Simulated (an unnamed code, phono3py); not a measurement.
**Scattering channels in MgO (Periclase, Fm-3m), one at a time**

Wanted: the sensitivity of κ of MgO (Periclase) to the choices of the transport step.

Measurements to reproduce:
- thermal conductivity 60 W/m/K near room temperature (given in “Combining the AFLOW GIBBS and Elastic Libraries to efficiently and robustly screen thermo-mechanical properties of solids”, 2017, arXiv:1611.05714)
- thermal conductivity 60 W/m/K near room temperature (given in “Predicting the lattice thermal conductivity of solids by solving the Boltzmann transport equation: AFLOW - AAPL an automated, accurate and efficient framework”, 2017, arXiv:1611.05481)

Main program and level: the unnamed code and phono3py 4.10.0; DFT LDA, scalar-relativistic, plane waves, PAW; PAW set soft_1, in the first sound run; inputs show where later runs differ.

The database entry behind the starting cell differs from later determinations by our own check (about 0.1 % long), so it need not match the best structure at ambient conditions.

## Step 1: Starting point

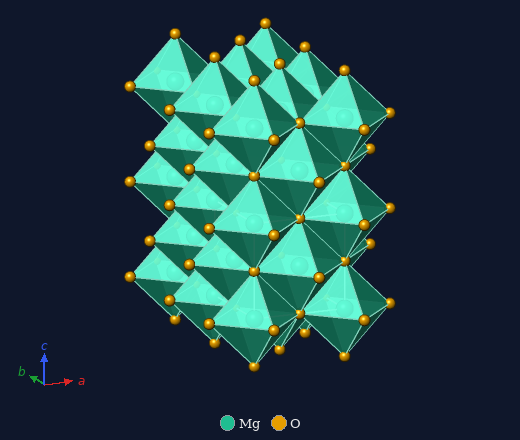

The starting structure, seen slightly off an axis (magnesium teal, oxygen orange). 1×2×2 cells are drawn. This picture shows the conventional cell, with its axes. Some periodic images of atoms are drawn too.

As a file:

```cif
data_structure
_symmetry_space_group_name_H-M 'P 1'
_symmetry_Int_Tables_number 1
_cell_length_a 2.9420
_cell_length_b 2.9420
_cell_length_c 2.9420
_cell_angle_alpha 60.000
_cell_angle_beta 60.000
_cell_angle_gamma 60.000
_cell_volume 18.01
loop_
_atom_site_label
_atom_site_type_symbol
_atom_site_fract_x
_atom_site_fract_y
_atom_site_fract_z
_atom_site_occupancy
Mg1 Mg 0.00000 0.00000 0.00000 1
O2 O 0.50000 0.50000 0.50000 1
```

## Step 2: The earlier run that gave the force constants

input.yaml reads:

```yaml
crystal:
  lattice:
    - [0.0, 2.0803230081, 2.0803230081]
    - [2.0803230081, 0.0, 2.0803230081]
    - [2.0803230081, 2.0803230081, 0.0]
  atoms:
    - { symbol: Mg, position: [0.0, 0.0, 0.0] }
    - { symbol: O, position: [0.5, 0.5, 0.5] }
kpoints:
  mp_grid: { grid: [8, 8, 8] }
hamiltonian:
  xc: lda
  pseudopotentials: { kind: paw, paw: { folder: soft_1 }, xc_functional: pbe }
scf:
  occupations: { method: fixed }
  lower_state_search: "off"
output:
  eigenvalues: true
phonons:
  method: fd
  dielectric: true
  supercell: [4, 4, 4]
  temperatures: { t_max: 1000, t_step: 50 }
  qpath:
    path:
      - [[0.0, 0.0, 0.0], [0.5, 0.0, 0.5], [0.5, 0.25, 0.75], [0.375, 0.375, 0.75], [0.0, 0.0, 0.0], [0.5, 0.5, 0.5], [0.625, 0.25, 0.625], [0.5, 0.25, 0.75], [0.5, 0.5, 0.5], [0.375, 0.375, 0.75]]
      - [[0.625, 0.25, 0.625], [0.5, 0.0, 0.5]]
    npoints: 10
  third_order: { supercell: [4, 4, 4], pair_cutoff: 5.246 }
  lattice_thermal_conductivity:
    qmesh: [25, 25, 25]
    temperatures: [100.0, 150.0, 200.0, 300.0, 400.0, 500.0, 600.0, 800.0]
    isotope_mass_variance:
      - { species: Mg, variance: 0.0007399 }
      - { species: O, variance: 3.359e-05 }
    solution: relaxation_time
```

The run is started by

```bash
dft run input.yaml --threads 18 --pin off --max-ram 92160MiB --backend cuda --events-out ev --progress --plain --runs-dir out --max-vram 78GiB
```

It took 4.1 min on 1 × NVIDIA GB200 with 18 threads of Arm Neoverse V2, shared host; peak memory 2.9 GiB; 38 min of CPU time.

Numbers from this step:

```
highest frequency found      : 713.3 cm⁻¹
κ at 300 K (relaxation time) : 62.66 W/m/K
dipole term                  : run
third-order blocks           : 6326
```

## Step 3: Relaxation-time solution

The base run: each mode relaxes on its own with natural isotopes, and rates are split into normal and umklapp parts.

This step: DFT LDA, scalar-relativistic, plane waves, PAW; PAW set soft_1; phono3py on the unnamed code's force constants (phono3py 4.10.0).

phono3py.yaml reads:

```yaml
phono3py:
  version: "4.10.0"
  frequency_unit_conversion_factor: 15.633302
  symmetry_tolerance: 1.00000e-05

physical_unit:
  atomic_mass: "AMU"
  length: "angstrom"

space_group:
  type: "Fm-3m"
  number: 225
  Hall_symbol: "-F 4 2 3"

primitive_matrix:
- [  1.000000000000000,  0.000000000000000,  0.000000000000000 ]
- [  0.000000000000000,  1.000000000000000,  0.000000000000000 ]
- [  0.000000000000000,  0.000000000000000,  1.000000000000000 ]

supercell_matrix:
- [   4,   0,   0 ]
- [   0,   4,   0 ]
- [   0,   0,   4 ]

# [primitive_cell block left out]
unit_cell:
  lattice:
  - [     0.000000000000000,     2.080323008100000,     2.080323008100000 ] # a
  - [     2.080323008100000,     0.000000000000000,     2.080323008100000 ] # b
  - [     2.080323008100000,     2.080323008100000,     0.000000000000000 ] # c
  points:
  - symbol: Mg # 1
    coordinates: [  0.000000000000000,  0.000000000000000,  0.000000000000000 ]
    mass: 24.305000
    reduced_to: 1
  - symbol: O # 2
    coordinates: [  0.500000000000000,  0.500000000000000,  0.500000000000000 ]
    mass: 15.999000
    reduced_to: 2

# [supercell block left out]
phonon_supercell_matrix:
- [   4,   0,   0 ]
- [   0,   4,   0 ]
- [   0,   0,   4 ]

# [phonon_primitive_cell block left out]
# [phonon_supercell block left out]
nac:
  born_effective_charge:
  - # 1 (Mg)
    - [  1.968099259339330,  0.000000000000000,  0.000000000000000 ]
    - [  0.000000000000000,  1.968099259339330,  0.000000000000000 ]
    - [  0.000000000000000,  0.000000000000000,  1.968099259339330 ]
  - # 2 (O)
    - [ -1.968099259339330,  0.000000000000000,  0.000000000000000 ]
    - [  0.000000000000000, -1.968099259339330,  0.000000000000000 ]
    - [  0.000000000000000,  0.000000000000000, -1.968099259339330 ]
  dielectric_constant:
    - [  3.181286149622061,  0.000000000000000,  0.000000000000000 ]
    - [  0.000000000000000,  3.181286149622060,  0.000000000000000 ]
    - [  0.000000000000000,  0.000000000000000,  3.181286149622061 ]
  unit_conversion_factor: 14.399645
```

The run is started by

```bash
phono3py phono3py.yaml --mesh 25 25 25 --br --isotope --nu --ts 100 150 200 300 400 500 600 800
```

What it wrote:

```text
Rust backend (phonors) using rayon (8 threads).
Running in phono3py.load mode.
Spglib version 2.8.0
----------------------------- General settings -----------------------------
Run mode: conductivity-RTA
HDF5 data compression filter: gzip
Crystal structure was read from "phono3py.yaml".
Supercell (dim): [4 4 4]
Phonon supercell (dim-fc2): [4 4 4]
Primitive matrix:
  [1. 0. 0.]
  [0. 1. 0.]
  [0. 0. 1.]
Spacegroup: Fm-3m (225)
Use -v option to watch primitive cell, unit cell, and supercell structures.
NAC parameters were read from "phono3py.yaml".
fc3 was read from "fc3.hdf5".
fc2 was read from "fc2.hdf5".
----------------------------- Force constants ------------------------------
Max drift of fc3: -0.00000700 (xzx) -0.00000700 (xzx) -0.00000700 (xxz)
Max drift of fc2: 0.00001600 (xx) 0.00001600 (xx)
--------------------------- Calculation settings ---------------------------
Non-analytical term correction (NAC): True
NAC unit conversion factor:  14.39964
BZ integration: Tetrahedron-method
Temperature:  100.0  150.0  200.0  300.0  400.0 ... 800.0
Cutoff frequency: 0.01
Mesh sampling: [ 25 25 25 ]
Generating grid system ... [ 25 25 25 ]
fc3-r2q-transformation over three atoms: True
========================== Warning ==========================
 Phonon frequency of band index 1 at Gamma is calculated to be 0.013488.
 But this frequency is forced to be zero.
=============================================================
========================== Warning ==========================
 Phonon frequency of band index 2 at Gamma is calculated to be 0.013488.
 But this frequency is forced to be zero.
=============================================================
========================== Warning ==========================
 Phonon frequency of band index 3 at Gamma is calculated to be 0.013488.
 But this frequency is forced to be zero.
=============================================================
--------------------------- Phonon calculations ----------------------------
Use NAC by Gonze et al. (no real space sum in current implementation)
  PRB 50, 13035(R) (1994), PRB 55, 10355 (1997)
  G-cutoff distance: 1.58, Number of G-points: 307, Lambda: 0.29
Running harmonic phonon calculations...
-------------------- Lattice thermal conductivity (RTA) --------------------
Running heat capacity calculations...
Running velocity calculations...
Running isotope scattering calculations with tetrahedron method...
======================= Grid point 0 (1/455) =======================
q-point: ( 0.00  0.00  0.00)
Boundary mean free path (millimeter): 1000.000
Mass variance parameters: 7.40e-04 3.36e-05
Number of triplets: 455
Frequency     group velocity (x, y, z)     |gv|
   0.013   (   0.000    0.000    0.000)    0.000
   0.013   (   0.000    0.000    0.000)    0.000
   0.013   (   0.000    0.000    0.000)    0.000
  12.205   (   0.000    0.000    0.000)    0.000
  12.205   (   0.000    0.000    0.000)    0.000
  12.205   (   0.000    0.000    0.000)    0.000
======================= Grid point 1 (2/455) =======================
q-point: ( 0.04  0.00  0.00)
Boundary mean free path (millimeter): 1000.000
Mass variance parameters: 7.40e-04 3.36e-05
Number of triplets: 1469
Frequency     group velocity (x, y, z)     |gv|
   0.992   ( -34.190   34.190   34.190)   59.218
   0.992   ( -34.190   34.190   34.190)   59.218
   1.681   ( -58.065   58.065   58.065)  100.572
  12.196   (   0.615   -0.615   -0.615)    1.066
  12.196   (   0.615   -0.615   -0.615)    1.066
  21.395   (   1.846   -1.846   -1.846)    3.197
[452 grid points left out]
======================= Grid point 4107 (455/455) =======================
q-point: ( 0.72  0.48  0.24)
Boundary mean free path (millimeter): 1000.000
Mass variance parameters: 7.40e-04 3.36e-05
Number of triplets: 4069
Frequency     group velocity (x, y, z)     |gv|
  10.466   (   0.000    0.927   15.714)   15.741
  11.279   (  -0.000   25.958    2.436)   26.072
  11.623   (  -0.000  -21.392  -17.350)   27.543
  13.397   (   0.000   -1.324    7.563)    7.678
  15.053   (  -0.000   20.118    1.658)   20.186
  15.279   (  -0.000  -19.633   -5.136)   20.293
=================== End of collection of collisions ===================
----------- Thermal conductivity (W/m-k) with tetrahedron method -----------
#  T(K)        xx         yy         zz         yz         xz         xy
  100.0     286.653    286.653    286.653      0.000      0.000     -0.000
  150.0     133.004    133.004    133.004      0.000      0.000     -0.000
  200.0      92.819     92.819     92.819      0.000      0.000     -0.000
  300.0      62.430     62.430     62.430      0.000      0.000     -0.000
  400.0      48.169     48.169     48.169      0.000      0.000     -0.000
  500.0      39.413     39.413     39.413      0.000      0.000     -0.000
  600.0      33.402     33.402     33.402      0.000      0.000     -0.000
  800.0      25.632     25.632     25.632      0.000      0.000     -0.000

Thermal conductivity related properties were written into
"kappa-m252525.hdf5".
Summary of calculation was written in "phono3py.yaml".
```

Run time: 6.5 min. Hardware: 8 threads of Intel Xeon 6975P-C (Granite Rapids), shared host; peak memory 0.11 GiB.

Numbers from this step:

- κ at 300 K: 62.43 W/m/K
- κ xx, yy, zz at 300 K: 62.43, 62.43, 62.43 W/m/K
- normal share of three-phonon scattering at 300 K: 0.689

W/m/K. Kappa, by row:

```tsv
T (K)	xx	yy	zz	yz	xz	xy
100	286.7	286.7	286.7	0	0	0
150	133	133	133	0	0	0
200	92.82	92.82	92.82	0	0	0
300	62.43	62.43	62.43	0	0	0
400	48.17	48.17	48.17	0	0	0
500	39.41	39.41	39.41	0	0	0
600	33.4	33.4	33.4	0	0	0
800	25.63	25.63	25.63	0	0	0
```

The lattice thermal conductivity, xx by temperature:

```tsv
temperature (K)	lattice thermal conductivity, xx (W/m/K)
100	287
150	133
200	92.8
300	62.4
400	48.2
500	39.4
600	33.4
800	25.6
```

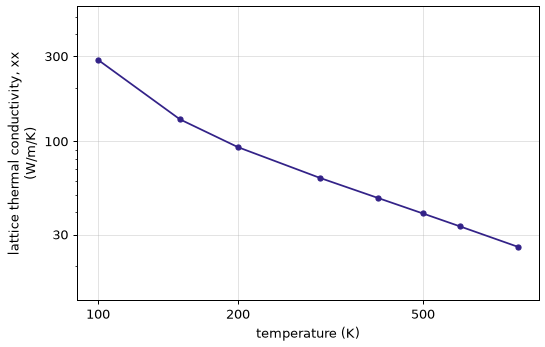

Lattice thermal conductivity, xx against temperature.

Mean scattering rate at 300 K against frequency:

```tsv
frequency (THz)	normal (1/ps)	umklapp (1/ps)
0.45	-	-
1.34	0.0199	0.00206
2.23	0.045	0.013
3.12	0.0921	0.0247
4.02	0.193	0.0541
4.91	0.269	0.0765
5.80	0.229	0.0707
6.69	0.2	0.0698
7.59	0.162	0.0806
8.48	0.127	0.0918
9.37	0.0985	0.0848
10.26	0.0963	0.0641
11.15	0.152	0.0697
12.05	0.219	0.0505
12.94	0.251	0.0417
13.83	0.204	0.0801
14.72	0.188	0.207
15.62	0.29	0.345
16.51	0.47	0.463
17.40	0.777	0.506
18.29	1.23	0.485
19.19	1.95	0.527
20.08	3.68	1.03
20.97	4.77	1.13
```

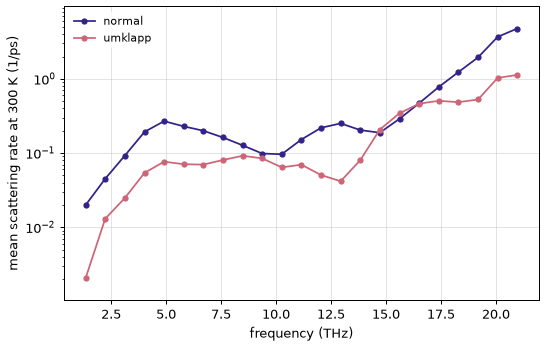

Mean scattering rate at 300 K against frequency.

The base value at 300 K is 62.4 W/(m K).

The lattice thermal conductivity, xx is 62.4 W/m/K at 300 K, going as T^-0.9 above 200 K.

## Step 4: Two programs, one set of constants

This step: DFT LDA, scalar-relativistic, plane waves, PAW; PAW set soft_1 (unnamed code).

The unnamed code's figure includes its coherence part. Comparison, by row:

```tsv
T (K)	unnamed-code RTA (W/m/K)	phono3py RTA (W/m/K)	difference (%)
100	286.9	286.7	-0.07
150	133.2	133	-0.15
200	93	92.82	-0.19
300	62.66	62.43	-0.37
400	48.44	48.17	-0.56
500	39.72	39.41	-0.78
600	33.75	33.4	-1.04
800	26.03	25.63	-1.54
```

## Step 5: Without isotopes, third order supercell 4×4×4, supercell 4×4×4

Leaving out the isotope term shows how much the natural mass disorder scatters.

This step: DFT LDA, scalar-relativistic, plane waves, PAW; PAW set soft_1; phono3py on the unnamed code's force constants (phono3py 4.10.0).

phono3py.yaml is that of step 3.

The run is started by

```bash
phono3py phono3py.yaml --mesh 25 25 25 --br --ts 100 150 200 300 400 500 600 800
```

What it wrote:

```text
[banner, memory and clock lines left out]
Rust backend (phonors) using rayon (8 threads).
Running in phono3py.load mode.
Spglib version 2.8.0
----------------------------- General settings -----------------------------
Run mode: conductivity-RTA
HDF5 data compression filter: gzip
Crystal structure was read from "phono3py.yaml".
Supercell (dim): [4 4 4]
Phonon supercell (dim-fc2): [4 4 4]
Primitive matrix:
  [1. 0. 0.]
  [0. 1. 0.]
  [0. 0. 1.]
Spacegroup: Fm-3m (225)
Use -v option to watch primitive cell, unit cell, and supercell structures.
NAC parameters were read from "phono3py.yaml".
fc3 was read from "fc3.hdf5".
fc2 was read from "fc2.hdf5".
----------------------------- Force constants ------------------------------
Max drift of fc3: -0.00000700 (xzx) -0.00000700 (xzx) -0.00000700 (xxz)
Max drift of fc2: 0.00001600 (xx) 0.00001600 (xx)
--------------------------- Calculation settings ---------------------------
Non-analytical term correction (NAC): True
NAC unit conversion factor:  14.39964
BZ integration: Tetrahedron-method
Temperature:  100.0  150.0  200.0  300.0  400.0 ... 800.0
Cutoff frequency: 0.01
Mesh sampling: [ 25 25 25 ]
Generating grid system ... [ 25 25 25 ]
fc3-r2q-transformation over three atoms: True
========================== Warning ==========================
 Phonon frequency of band index 1 at Gamma is calculated to be 0.013488.
 But this frequency is forced to be zero.
========================== Warning ==========================
 Phonon frequency of band index 2 at Gamma is calculated to be 0.013488.
 But this frequency is forced to be zero.
========================== Warning ==========================
 Phonon frequency of band index 3 at Gamma is calculated to be 0.013488.
 But this frequency is forced to be zero.
--------------------------- Phonon calculations ----------------------------
  PRB 50, 13035(R) (1994), PRB 55, 10355 (1997)
  G-cutoff distance: 1.58, Number of G-points: 307, Lambda: 0.29
Running harmonic phonon calculations...
-------------------- Lattice thermal conductivity (RTA) --------------------
Running heat capacity calculations...
Running velocity calculations...
======================= Grid point 0 (1/455) =======================
q-point: ( 0.00  0.00  0.00)
Boundary mean free path (millimeter): 1000.000
Number of triplets: 455
Frequency     group velocity (x, y, z)     |gv|
   0.013   (   0.000    0.000    0.000)    0.000
   0.013   (   0.000    0.000    0.000)    0.000
   0.013   (   0.000    0.000    0.000)    0.000
  12.205   (   0.000    0.000    0.000)    0.000
  12.205   (   0.000    0.000    0.000)    0.000
  12.205   (   0.000    0.000    0.000)    0.000
======================= Grid point 1 (2/455) =======================
q-point: ( 0.04  0.00  0.00)
Boundary mean free path (millimeter): 1000.000
Number of triplets: 1469
Frequency     group velocity (x, y, z)     |gv|
   0.992   ( -34.190   34.190   34.190)   59.218
   0.992   ( -34.190   34.190   34.190)   59.218
   1.681   ( -58.065   58.065   58.065)  100.572
  12.196   (   0.615   -0.615   -0.615)    1.066
  12.196   (   0.615   -0.615   -0.615)    1.066
  21.395   (   1.846   -1.846   -1.846)    3.197
[452 grid points left out]
======================= Grid point 4107 (455/455) =======================
q-point: ( 0.72  0.48  0.24)
Boundary mean free path (millimeter): 1000.000
Number of triplets: 4069
Frequency     group velocity (x, y, z)     |gv|
  10.466   (   0.000    0.927   15.714)   15.741
  11.279   (  -0.000   25.958    2.436)   26.072
  11.623   (  -0.000  -21.392  -17.350)   27.543
  13.397   (   0.000   -1.324    7.563)    7.678
  15.053   (  -0.000   20.118    1.658)   20.186
  15.279   (  -0.000  -19.633   -5.136)   20.293
=================== End of collection of collisions ===================
----------- Thermal conductivity (W/m-k) with tetrahedron method -----------
#  T(K)        xx         yy         zz         yz         xz         xy
  100.0     384.416    384.416    384.416      0.000      0.000     -0.000
  150.0     176.706    176.706    176.706      0.000      0.000     -0.000
  200.0     119.004    119.004    119.004      0.000      0.000     -0.000
  300.0      75.201     75.201     75.201      0.000      0.000     -0.000
  400.0      55.801     55.801     55.801      0.000      0.000     -0.000
  500.0      44.509     44.509     44.509      0.000      0.000     -0.000
  600.0      37.054     37.054     37.054      0.000      0.000     -0.000
  800.0      27.776     27.776     27.776      0.000      0.000     -0.000

Thermal conductivity related properties were written into
"kappa-m252525.hdf5".
Summary of calculation was written in "phono3py.yaml".
```

Wall time 6.3 min (8 threads); peak memory 0.11 GiB; 50 min of CPU time.

This step gave:

```
κ at 300 K            : 75.2 W/m/K
κ xx, yy, zz at 300 K : 75.2, 75.2, 75.2 W/m/K
```

W/m/K. Kappa, by row:

```tsv
T (K)	xx	yy	zz	yz	xz	xy
100	384.4	384.4	384.4	0	0	0
150	176.7	176.7	176.7	0	0	0
200	119	119	119	0	0	0
300	75.2	75.2	75.2	0	0	0
400	55.8	55.8	55.8	0	0	0
500	44.51	44.51	44.51	0	0	0
600	37.05	37.05	37.05	0	0	0
800	27.78	27.78	27.78	0	0	0
```

κ at 300 K goes from 62.4 in the base run to 75.2 W/(m K).

[end of part 1 of 3]

[Logs are printed without paths, hosts, clocks, repeated set-up lines and the standing remarks that a program may print on its own settings, such as how far it seeks lower states.]

[Hosts, paths, dates, database ids (printed as entryN), source tags and the programs' standing remarks are cut or masked in the printed files.]

[A step with changed settings may run another functional than the one named; its input shows which.]

[Pressures of single members of a volume series are the stress at the run's cutoff; with an incomplete basis they can lie off −dE/dV of the same runs, and they are not shown converged.]
